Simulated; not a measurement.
# V_F in ZnF₂: formation energy and charge states

An F vacancy (V_F) in ZnF₂ (P4₂/mnm), in a supercell of 72 atoms, by PBEsol. Zero on the horizontal axis is the valence edge.

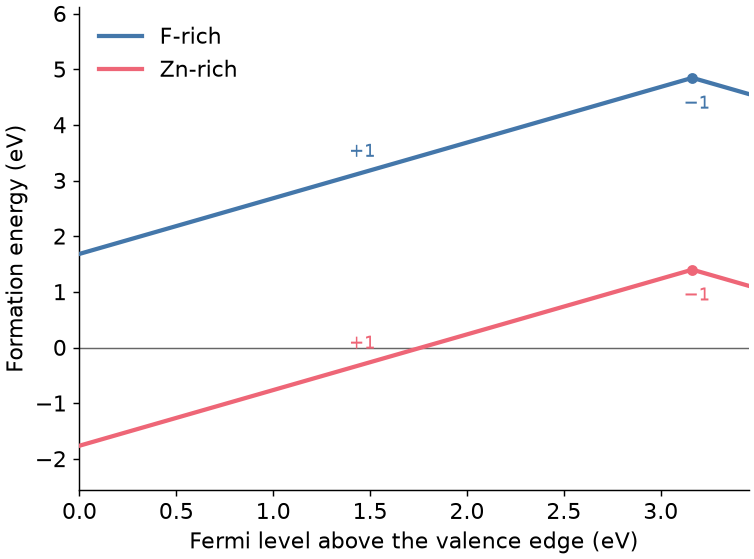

From the valence edge to the conduction edge the lowest charge state goes +1 → −1. The transition level is ε(+1/−1) = 3.16 eV above the valence edge. 0 is never the lowest state: the defect goes from +1 straight to −1, which is called negative-U behaviour. Going from F-rich to Zn-rich conditions lowers all formation energies by 3.45 eV and leaves the transition levels where they are. Under Zn-rich conditions the energy falls below zero for some positions of the Fermi level, where the crystal would take up the defect by itself. Each limit is set by that element alone; where another compound of these elements is stable, the true range is narrower. Charge states from +1 to −1 were run. The corrections for finite cell size reach 0.30 eV. PBEsol gives a gap of 3.45 eV, probably less than the measured one, and it can misplace deep levels by an eV or more.

Values given without a source come from calculations.

Measured cost of this study's runs, whether or not they are used above, all on 4 threads of Arm Neoverse V1, shared host:

| run | level | formula | atoms | charge | k-mesh | cutoff | runs | wall time |
| --- | --- | --- | --- | --- | --- | --- | --- | --- |
| relaxation of atoms | PBEsol | Zn24F47 | 71 | -1 | 1×1×1 | 420 eV | 1 | 2.6 min |
| relaxation of atoms | PBEsol, spin-polarised | Zn24F47 | 71 | 0 | 1×1×1 | 420 eV | 1 | 2.5 min |
| relaxation of atoms | PBEsol | Zn24F47 | 71 | +1 | 1×1×1 | 420 eV | 1 | 94 s |
| relaxation of atoms | PBEsol | ZnF2 | 18 | 0 | 2×2×1 | 420 eV | 1 | 2.5 s |
| SCF and bands | PBEsol | ZnF2 | 6 | 0 | 6×6×9 | 420 eV | 2 | 4.2 to 4.3 s each |
| SCF, from a saved state | PBEsol | Zn24F47 | 71 | -1 | 2×2×2 | 420 eV | 1 | 2 min |
| SCF, from a saved state | PBEsol, spin-polarised | Zn24F47 | 71 | 0 | 2×2×2 | 420 eV | 2 | 4.9 to 5.3 min each |
| SCF and fields at the nuclei, from a saved state | PBEsol, spin-polarised | Zn24F47 | 71 | 0 | 2×2×2 | 420 eV | 1 | 4.8 min |
| SCF, from a saved state | PBEsol | Zn24F47 | 71 | +1 | 2×2×2 | 420 eV | 1 | 1.9 min |
| SCF | PBEsol | ZnF2 | 18 | 0 | 4×4×2 | 420 eV | 1 | 1.9 s |
| place-levels (post-processing) | PBEsol | Zn24F47 | 71 | 0 | – | – | 1 | 0.38 s |

Each time is that of one step. Some steps read the files of earlier runs, which need not all be listed here.
